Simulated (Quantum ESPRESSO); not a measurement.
**Co: workfunction calculation (part 1 of 3)**

System: Co (slab, 7 atoms in the cell).
Method: Kohn-Sham DFT of a periodic cell, PBE, PseudoDojo 0.4.1 SR PBE standard, spin-polarised (Quantum ESPRESSO 7.5).

The structure derives from a Materials Project entry.

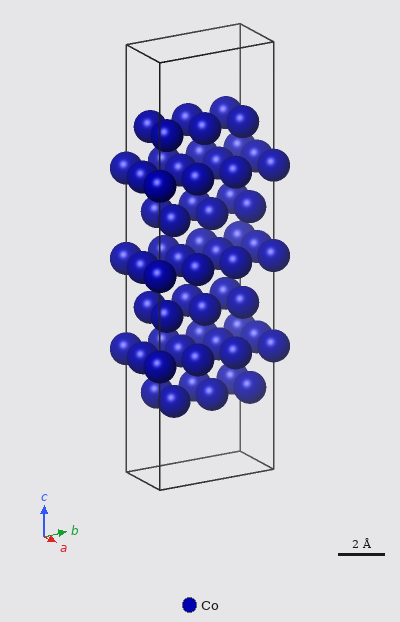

*The structure (spheres-only view of the 2 × 3 repeat of the cell, with the vacuum cut short, seen slightly off an axis). An atom can appear more than once, as a periodic image.*

Input file
```
&CONTROL
  calculation = 'scf'
  prefix = 'pwscf'
  outdir = './tmp'
  pseudo_dir = './pseudo'
  tprnfor = .true.
  disk_io = 'low'
/
&SYSTEM
  ibrav = 0
  celldm(1) = 8
  nat = 7
  ntyp = 1
  ecutwfc = 96
  nbnd = 79
  occupations = 'smearing'
  smearing = 'fd'
  degauss = 0.00367493
  nspin = 2
  starting_magnetization(1) = 0.1176
/
&ELECTRONS
  conv_thr = 7d-09
  electron_maxstep = 150
  mixing_beta = 0.3
  mixing_mode = 'local-TF'
/
ATOMIC_SPECIES
Co    58.9332 Co.upf
CELL_PARAMETERS alat
  0.5835856424821   0.0000000000000   0.0000000000000
 -0.2917928212307   0.5053999916810   0.0000000000000
  0.0000000000000   0.0000000000000   6.4090889925373
ATOMIC_POSITIONS crystal
Co     0.3333333300    0.6666666600    0.2764227871
Co     0.0000000000    0.0000000000    0.3509485247
Co     0.6666666700    0.3333333400    0.4254742624
Co     0.0000000000    0.0000000000    0.5000000000
Co     0.3333333300    0.6666666600    0.5745257376
Co     0.0000000000    0.0000000000    0.6490514753
Co     0.6666666700    0.3333333400    0.7235772129
K_POINTS automatic
12 12 1 0 0 0
```

File pp_density.in
```
&INPUTPP
  prefix = 'pwscf'
  outdir = './tmp'
  filplot = 'density.dat'
  plot_num = 0
/
&PLOT
  nfile = 1
  filepp(1) = 'density.dat'
  iflag = 3
  output_format = 6
  fileout = 'density.cube'
/
```

File pp_potential.in
```
&INPUTPP
  prefix = 'pwscf'
  outdir = './tmp'
  filplot = 'potential.dat'
  plot_num = 11
/
&PLOT
  nfile = 1
  filepp(1) = 'potential.dat'
  iflag = 3
  output_format = 6
  fileout = 'potential.cube'
/
```

File pp_spin.in
```
&INPUTPP
  prefix = 'pwscf'
  outdir = './tmp'
  filplot = 'spin.dat'
  plot_num = 6
/
&PLOT
  nfile = 1
  filepp(1) = 'spin.dat'
  iflag = 3
  output_format = 6
  fileout = 'spin.cube'
/
```

File pp_elf.in
```
&INPUTPP
  prefix = 'pwscf'
  outdir = './tmp'
  filplot = 'elf.dat'
  plot_num = 8
/
&PLOT
  nfile = 1
  filepp(1) = 'elf.dat'
  iflag = 3
  output_format = 6
  fileout = 'elf.cube'
/
```

Machine: 2 threads of Arm Neoverse V1, 24 GiB of memory available, shared host.

Launch command:
```bash
OMP_NUM_THREADS=1 mpirun -n 2 pw.x -nk 2 -in pw.in > pw.out
OMP_NUM_THREADS=1 mpirun -n 1 pp.x -in pp_density.in > pp_density.out
OMP_NUM_THREADS=1 mpirun -n 1 pp.x -in pp_potential.in > pp_potential.out
OMP_NUM_THREADS=1 mpirun -n 1 pp.x -in pp_spin.in > pp_spin.out
OMP_NUM_THREADS=1 mpirun -n 1 pp.x -in pp_elf.in > pp_elf.out
```

Log
```
This program is part of the open-source Quantum ESPRESSO suite
     for quantum simulation of materials; please cite
         "P. Giannozzi et al., J. Phys.:Condens. Matter 21 395502 (2009);
         "P. Giannozzi et al., J. Phys.:Condens. Matter 29 465901 (2017);
         "P. Giannozzi et al., J. Chem. Phys. 152 154105 (2020);
          URL
     in publications or presentations arising from this work. More details at

     Message from routine setup:
     using ibrav=0 with symmetry is DISCOURAGED, use correct ibrav instead

     K-points division:     npool     =       2
     Subspace diagonalization in iterative solution of the eigenvalue problem:
     a serial algorithm will be used

     G-vector sticks info
     --------------------
     sticks:   dense  smooth     PW     G-vecs:    dense   smooth      PW
     Sum         583     583    163               123277   123277   19813

     Using Slab Decomposition

     bravais-lattice index     =            0
     lattice parameter (alat)  =       8.0000  a.u.
     unit-cell volume          =     967.8456 (a.u.)^3
     number of atoms/cell      =            7
     number of atomic types    =            1
     number of electrons       =       119.00
     number of Kohn-Sham states=           79
     kinetic-energy cutoff     =      96.0000  Ry
     charge density cutoff     =     384.0000  Ry
     scf convergence threshold =      7.0E-09
     mixing beta               =       0.3000
     number of iterations used =            8  local-TF  mixing
     Exchange-correlation= PBE
                           (   1   4   3   4   0   0   0)

     celldm(1)=   8.000000  celldm(2)=   0.000000  celldm(3)=   0.000000
     celldm(4)=   0.000000  celldm(5)=   0.000000  celldm(6)=   0.000000

     crystal axes: (cart. coord. in units of alat)
               a(1) = (   0.583586   0.000000   0.000000 )
               a(2) = (  -0.291793   0.505400   0.000000 )
               a(3) = (   0.000000   0.000000   6.409089 )

     reciprocal axes: (cart. coord. in units 2 pi/alat)
               b(1) = (  1.713545  0.989315 -0.000000 )
               b(2) = (  0.000000  1.978631  0.000000 )
               b(3) = (  0.000000 -0.000000  0.156028 )

     PseudoPot. # 1 for Co read from file:
     Co.upf
     Pseudo is Norm-conserving + core correction, Zval = 17.0
     Generated using ONCVPSP code by D. R. Hamann
     Using radial grid of 1388 points,  6 beta functions with:
                l(1) =   0
                l(2) =   0
                l(3) =   1
                l(4) =   1
                l(5) =   2
                l(6) =   2

     atomic species   valence    mass     pseudopotential
     Co               17.00    58.93320     Co( 1.00)

     Starting magnetic structure
     atomic species   magnetization
     Co              0.118

     12 Sym. Ops., with inversion, found

   Cartesian axes

     site n.     atom                  positions (alat units)
         1        Co     tau(   1) = (   0.0000000   0.3369333   1.7716182  )
         2        Co     tau(   2) = (   0.0000000   0.0000000   2.2492603  )
         3        Co     tau(   3) = (   0.2917928   0.1684667   2.7269024  )
         4        Co     tau(   4) = (   0.0000000   0.0000000   3.2045445  )
         5        Co     tau(   5) = (   0.0000000   0.3369333   3.6821866  )
         6        Co     tau(   6) = (   0.0000000   0.0000000   4.1598287  )
         7        Co     tau(   7) = (   0.2917928   0.1684667   4.6374708  )

     number of k points=    19  Fermi-Dirac smearing, width (Ry)=  0.0037
                       cart. coord. in units 2pi/alat
        k(    1) = (   0.0000000   0.0000000   0.0000000), wk =   0.0069444
        k(    2) = (   0.0000000   0.1648859   0.0000000), wk =   0.0416667
        k(    3) = (   0.0000000   0.3297718   0.0000000), wk =   0.0416667
        k(    4) = (   0.0000000   0.4946577   0.0000000), wk =   0.0416667
        k(    5) = (   0.0000000   0.6595436   0.0000000), wk =   0.0416667
        k(    6) = (   0.0000000   0.8244295   0.0000000), wk =   0.0416667
        k(    7) = (   0.0000000  -0.9893154   0.0000000), wk =   0.0208333
        k(    8) = (   0.1427954   0.2473289   0.0000000), wk =   0.0416667
        k(    9) = (   0.1427954   0.4122148   0.0000000), wk =   0.0833333
        k(   10) = (   0.1427954   0.5771007   0.0000000), wk =   0.0833333
        k(   11) = (   0.1427954   0.7419866   0.0000000), wk =   0.0833333
        k(   12) = (   0.1427954   0.9068725   0.0000000), wk =   0.0833333
        k(   13) = (   0.2855908   0.4946577   0.0000000), wk =   0.0416667
        k(   14) = (   0.2855908   0.6595436   0.0000000), wk =   0.0833333
        k(   15) = (   0.2855908   0.8244295   0.0000000), wk =   0.0833333
        k(   16) = (   0.2855908   0.9893154   0.0000000), wk =   0.0416667
        k(   17) = (   0.4283861   0.7419866   0.0000000), wk =   0.0416667
        k(   18) = (   0.4283861   0.9068725   0.0000000), wk =   0.0833333
        k(   19) = (   0.5711815   0.9893154   0.0000000), wk =   0.0138889

     Dense  grid:   123277 G-vectors     FFT dimensions: (  30,  30, 320)

     Generating pointlists ...
     new r_m :   0.2407 (alat units)  1.9258 (a.u.) for type    1

     Initial potential from superposition of free atoms

     starting charge     118.9980, renormalised to     119.0000

     negative rho (up, down):  9.940E-06 7.848E-06
     Starting wfcs are   70 randomized atomic wfcs +    9 random wfcs

     Self-consistent Calculation

     iteration #  1     ecut=    96.00 Ry     beta= 0.30
     Davidson diagonalization with overlap
     ethr =  1.00E-02,  avg # of iterations =  4.9

     total energy              =   -2142.39512150 Ry
     estimated scf accuracy    <       4.13069721 Ry

     total magnetization       =    11.78 Bohr mag/cell
     absolute magnetization    =    12.00 Bohr mag/cell

     iteration #  2     ecut=    96.00 Ry     beta= 0.30
     Davidson diagonalization with overlap
     ethr =  3.47E-03,  avg # of iterations =  1.0

     total energy              =   -2142.41477877 Ry
     estimated scf accuracy    <       0.40091211 Ry

     total magnetization       =    11.70 Bohr mag/cell
     absolute magnetization    =    12.05 Bohr mag/cell

     iteration #  3     ecut=    96.00 Ry     beta= 0.30
     Davidson diagonalization with overlap
     ethr =  3.37E-04,  avg # of iterations =  2.8

     total energy              =   -2142.40191891 Ry
     estimated scf accuracy    <       1.11473861 Ry

     total magnetization       =    11.81 Bohr mag/cell
     absolute magnetization    =    12.30 Bohr mag/cell

     iteration #  4     ecut=    96.00 Ry     beta= 0.30
     Davidson diagonalization with overlap
     ethr =  3.37E-04,  avg # of iterations =  3.3

     total energy              =   -2142.41353859 Ry
     estimated scf accuracy    <       0.15158483 Ry

     total magnetization       =    11.80 Bohr mag/cell
     absolute magnetization    =    12.67 Bohr mag/cell

     iteration #  5     ecut=    96.00 Ry     beta= 0.30
     Davidson diagonalization with overlap
     ethr =  1.27E-04,  avg # of iterations =  3.9

     total energy              =   -2142.41598219 Ry
     estimated scf accuracy    <       0.02476642 Ry

     total magnetization       =    11.84 Bohr mag/cell
     absolute magnetization    =    12.90 Bohr mag/cell

     iteration #  6     ecut=    96.00 Ry     beta= 0.30
     Davidson diagonalization with overlap
     ethr =  2.08E-05,  avg # of iterations =  5.0

     total energy              =   -2142.41287347 Ry
     estimated scf accuracy    <       0.01785079 Ry

     total magnetization       =    11.89 Bohr mag/cell
     absolute magnetization    =    12.96 Bohr mag/cell

     iteration #  7     ecut=    96.00 Ry     beta= 0.30
     Davidson diagonalization with overlap
     ethr =  1.50E-05,  avg # of iterations =  4.9

     total energy              =   -2142.41263589 Ry
     estimated scf accuracy    <       0.01009730 Ry

     total magnetization       =    11.98 Bohr mag/cell
     absolute magnetization    =    13.18 Bohr mag/cell

     iteration #  8     ecut=    96.00 Ry     beta= 0.30
     Davidson diagonalization with overlap
     ethr =  8.49E-06,  avg # of iterations =  2.8

     total energy              =   -2142.41144291 Ry
     estimated scf accuracy    <       0.00777213 Ry

     total magnetization       =    12.00 Bohr mag/cell
     absolute magnetization    =    13.24 Bohr mag/cell

     iteration #  9     ecut=    96.00 Ry     beta= 0.30
     Davidson diagonalization with overlap
     ethr =  6.53E-06,  avg # of iterations =  6.4

     negative rho (up, down):  1.051E-04 0.000E+00

     total energy              =   -2142.41075045 Ry
     estimated scf accuracy    <       0.01367936 Ry

     total magnetization       =    11.98 Bohr mag/cell
     absolute magnetization    =    13.18 Bohr mag/cell

     iteration # 10     ecut=    96.00 Ry     beta= 0.30
     Davidson diagonalization with overlap
     ethr =  6.53E-06,  avg # of iterations =  5.3

     negative rho (up, down):  3.368E-03 2.522E-03

     total energy              =   -2142.41023782 Ry
     estimated scf accuracy    <       0.00353301 Ry

     total magnetization       =    12.01 Bohr mag/cell
     absolute magnetization    =    13.25 Bohr mag/cell

     iteration # 11     ecut=    96.00 Ry     beta= 0.30
     Davidson diagonalization with overlap
     ethr =  2.97E-06,  avg # of iterations =  5.9

     negative rho (up, down):  4.162E-03 3.471E-03

     total energy              =   -2142.41033036 Ry
     estimated scf accuracy    <       0.00192825 Ry

     total magnetization       =    11.97 Bohr mag/cell
     absolute magnetization    =    13.09 Bohr mag/cell

     iteration # 12     ecut=    96.00 Ry     beta= 0.30
     Davidson diagonalization with overlap
     ethr =  1.62E-06,  avg # of iterations =  6.7

     negative rho (up, down):  3.393E-03 2.959E-03

     total energy              =   -2142.41045532 Ry
     estimated scf accuracy    <       0.00057856 Ry

     total magnetization       =    11.99 Bohr mag/cell
     absolute magnetization    =    13.15 Bohr mag/cell

     iteration # 13     ecut=    96.00 Ry     beta= 0.30
     Davidson diagonalization with overlap
     ethr =  4.86E-07,  avg # of iterations =  3.1

     negative rho (up, down):  2.528E-03 2.182E-03

     total energy              =   -2142.41043775 Ry
     estimated scf accuracy    <       0.00020076 Ry

     total magnetization       =    11.98 Bohr mag/cell
     absolute magnetization    =    13.14 Bohr mag/cell

     iteration # 14     ecut=    96.00 Ry     beta= 0.30
     Davidson diagonalization with overlap
     ethr =  1.69E-07,  avg # of iterations =  1.8

     negative rho (up, down):  6.379E-04 5.475E-04

     total energy              =   -2142.41042175 Ry
     estimated scf accuracy    <       0.00009233 Ry

     total magnetization       =    11.98 Bohr mag/cell
     absolute magnetization    =    13.15 Bohr mag/cell

     iteration # 15     ecut=    96.00 Ry     beta= 0.30
     Davidson diagonalization with overlap
     ethr =  7.76E-08,  avg # of iterations =  5.3

     negative rho (up, down):  4.882E-04 4.140E-04

     total energy              =   -2142.41042795 Ry
     estimated scf accuracy    <       0.00001611 Ry

     total magnetization       =    11.99 Bohr mag/cell
     absolute magnetization    =    13.16 Bohr mag/cell

     iteration # 16     ecut=    96.00 Ry     beta= 0.30
     Davidson diagonalization with overlap
     ethr =  1.35E-08,  avg # of iterations =  2.1

     negative rho (up, down):  2.868E-04 2.339E-04

     total energy              =   -2142.41042570 Ry
     estimated scf accuracy    <       0.00000332 Ry

     total magnetization       =    11.99 Bohr mag/cell
     absolute magnetization    =    13.16 Bohr mag/cell

     iteration # 17     ecut=    96.00 Ry     beta= 0.30
     Davidson diagonalization with overlap
     ethr =  2.79E-09,  avg # of iterations =  3.8

     negative rho (up, down):  5.920E-05 3.686E-05

     total energy              =   -2142.41042489 Ry
     estimated scf accuracy    <       0.00000210 Ry

     total magnetization       =    11.99 Bohr mag/cell
     absolute magnetization    =    13.16 Bohr mag/cell

     iteration # 18     ecut=    96.00 Ry     beta= 0.30
     Davidson diagonalization with overlap
     ethr =  1.77E-09,  avg # of iterations =  4.8

     negative rho (up, down):  6.048E-06 4.223E-06

     total energy              =   -2142.41042634 Ry
     estimated scf accuracy    <       0.00000029 Ry

     total magnetization       =    11.99 Bohr mag/cell
     absolute magnetization    =    13.15 Bohr mag/cell

     iteration # 19     ecut=    96.00 Ry     beta= 0.30
     Davidson diagonalization with overlap
     ethr =  2.47E-10,  avg # of iterations =  4.7

     negative rho (up, down):  4.134E-06 3.859E-06

     total energy              =   -2142.41042622 Ry
     estimated scf accuracy    <       0.00000009 Ry

     total magnetization       =    11.99 Bohr mag/cell
     absolute magnetization    =    13.16 Bohr mag/cell

     iteration # 20     ecut=    96.00 Ry     beta= 0.30
     Davidson diagonalization with overlap
     ethr =  7.81E-11,  avg # of iterations =  2.4

     negative rho (up, down):  2.066E-06 1.830E-06

     total energy              =   -2142.41042637 Ry
     estimated scf accuracy    <       0.00000001 Ry

     total magnetization       =    11.99 Bohr mag/cell
     absolute magnetization    =    13.16 Bohr mag/cell

     iteration # 21     ecut=    96.00 Ry     beta= 0.30
     Davidson diagonalization with overlap
     ethr =  1.10E-11,  avg # of iterations =  1.9

     Magnetic moment per site  (integrated on atomic sphere of radius R)
     atom   1 (R=0.241)  charge= 15.4952  magn=  1.8466
     atom   2 (R=0.241)  charge= 15.5915  magn=  1.7767
     atom   3 (R=0.241)  charge= 15.5912  magn=  1.7579
     atom   4 (R=0.241)  charge= 15.5943  magn=  1.7402
     atom   5 (R=0.241)  charge= 15.5912  magn=  1.7579
     atom   6 (R=0.241)  charge= 15.5915  magn=  1.7767
     atom   7 (R=0.241)  charge= 15.4952  magn=  1.8466

     End of self-consistent calculation

 ------ SPIN UP ------------

          k = 0.0000 0.0000 0.0000 ( 15441 PWs)   bands (ev):

   -88.2371 -88.2362 -88.2028 -88.1937 -88.1544 -88.1475 -88.1474 -51.7049
   -51.6808 -51.6087 -51.5626 -51.4786 -51.4427 -51.4122 -51.4122 -51.4120
   -51.4120 -51.3816 -51.3689 -51.3689 -51.3572 -51.3572 -51.3348 -51.3348
   -51.2885 -51.2885 -51.2885 -51.2885  -1.1081  -0.6044   0.2075   1.1801
     2.0031   2.4061   2.5023   4.7741   4.7820   4.8933   4.9959   5.0076
     5.0076   5.0391   5.0391   5.0540   5.0540   5.1755   5.2125   5.2125
     5.2876   5.2876   5.3320   5.3320   5.3511   5.3511   5.9933   5.9933
     6.1097   6.1097   6.1596   6.2839   6.2839   6.3422   6.3422   6.6899
     6.6899   6.8190   6.8190   6.9488   6.9488   7.4449   7.8094  12.5274
    12.8129  13.7574  15.1135  15.1488  17.2445  17.4171  19.9456

          k = 0.0000 0.1649 0.0000 ( 15417 PWs)   bands (ev):
```

The Quantum ESPRESSO run behind this took 15 min on 2 MPI ranks of Arm Neoverse V1. The machine was shared, so the time is rough.
